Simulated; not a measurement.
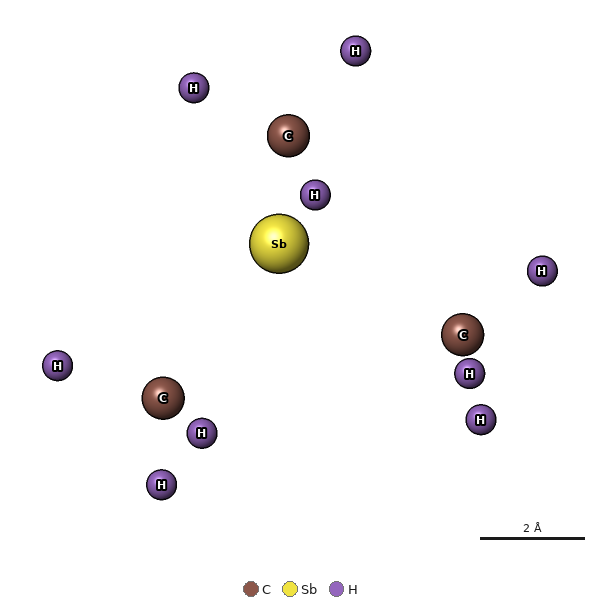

Figure 1. The input geometry (ball-and-stick view, seen at a tilt). Sticks are drawn by distance; a stretched bond gets none, so the picture shows separate pieces.

# Single-point calculation, with input and output: C3H9Sb

The run: single-point calculation of C3H9Sb, multiplicity 3. Method and program: UKS B2GP-PLYP/x2c-TZVPPall.

Some settings of this run were made unusual or wrong on purpose. The geometry comes from this level: PBE0-D4/def2-TZVP.

## Input file
```yaml
crystal:
  periodic: [false, false, false]
  atoms:
    - {symbol: C, position_ang: [-1.141463, 3.056875, -1.046142]}
    - {symbol: Sb, position_ang: [1.230674, -0.215368, -1.913336]}
    - {symbol: C, position_ang: [2.824926, -0.147019, 1.826785]}
    - {symbol: C, position_ang: [-1.506594, -2.958909, -0.975903]}
    - {symbol: H, position_ang: [0.015221, 4.857329, -1.109520]}
    - {symbol: H, position_ang: [-2.165380, 2.908298, 0.643622]}
    - {symbol: H, position_ang: [-2.589347, 3.212059, -2.646566]}
    - {symbol: H, position_ang: [1.437661, 0.008446, 3.261374]}
    - {symbol: H, position_ang: [4.031880, -1.836086, 2.119523]}
    - {symbol: H, position_ang: [4.185507, 1.420834, 2.046917]}
    - {symbol: H, position_ang: [-0.753163, -4.776661, -0.740098]}
    - {symbol: H, position_ang: [-3.050401, -3.141023, -2.360894]}
    - {symbol: H, position_ang: [-2.454244, -2.443183, 0.894049]}
basis:
  gaussian: {orbitals: x2c-TZVPPall}
magnetization: {spin_polarized: true, initial_magnetization: 2}
hamiltonian: {xc: {name: B2GP-PLYP}}
```

Run on 4 threads of Intel Xeon, 15 GiB of memory available, shared host.

Run as:
```bash
dft run in.yaml --threads 4 --pin off --events-out ev --progress --plain --max-ram 10444MiB
```

## What the program printed
```
Functional definition: B2GP-PLYP
  name "B2GP-PLYP"
  cite "Karton, Tarnopolsky, Lamère, Schatz & Martin, J. Phys. Chem. A 112, 12868 (2008) doi:10.1021/jp801805p"
  cite "Becke, Phys. Rev. A 38, 3098 (1988) doi:10.1103/PhysRevA.38.3098"
  cite "Lee, Yang & Parr, Phys. Rev. B 37, 785 (1988) doi:10.1103/PhysRevB.37.785"
  parameter a = 0.65
  parameter c = 0.36
  exchange = (1 - a)*b88_x + a*exact_x
  correlation = (1 - c)*lyp_c + c*(mp2_os + mp2_ss)
1776 factors; integrals over basis functions are off by at most 1.1e-3 eV
mean field evaluation 1: about -179519.3550 eV, gradient 2.1e1 eV
mean field evaluation 2: about -179519.3510 eV, gradient 2.1e1 eV
mean field evaluation 4: about -179502.7445 eV, gradient 4.4e1 eV
mean field evaluation 8: about -179528.7347 eV, gradient 1.3e1 eV
mean field evaluation 16: about -179538.4903 eV, gradient 2.3e-2 eV
mean field evaluation 32: about -179530.3569 eV, gradient 1.3e1 eV
mean field evaluation 64: about -179535.6323 eV, gradient 1.5e0 eV
mean field evaluation 96: about -179534.3192 eV, gradient 7.8e0 eV
mean field evaluation 128: about -179501.6297 eV, gradient 3.1e1 eV
mean field -179538.49028177 eV, -6597.9178222953 hartree, gradient 2.7e-6 eV, S^2 7.748092; 8 other end points of the search recorded, 0 dependent functions left out
21 core orbitals not correlated: weight in the atoms' cores, before any rotation towards them, 1.000 or more for the frozen orbitals, at most 0.000 for the correlated occupied ones
reference -179538.49050110 eV, -6597.9178303558 hartree; 19, 17 occupied and 239, 241 virtual orbitals, 1776 factors
second order -19.08216473 eV of doubles, -0.00000000 eV of singles
Total energy: -179545.36008040 eV, -6598.1702827388 hartree
Relativity: scalar
```

## Outcome

```json
{"quantity": "outcome", "value": "converged"}
{"quantity": "total energy", "value": "−179545.3601 eV"}
{"quantity": "mean-field energy", "value": "−179538.4905 eV"}
{"quantity": "⟨S²⟩", "value": "7.748"}
{"quantity": "SCF solution under orbital rotations", "value": "stable"}
{"quantity": "wall time", "value": "56 s (CPU time 3.6 min)"}
{"quantity": "peak memory", "value": "1.3 GiB"}
```

## Diagnosis

The input was spoiled on purpose: the coordinates are scaled as if typed in the wrong unit. The run converged all the same; its numbers are those of the faulty input and shouldn't be used. ⟨S²⟩ is 7.75 against 2.00 for a pure state: the solution is spin-contaminated.
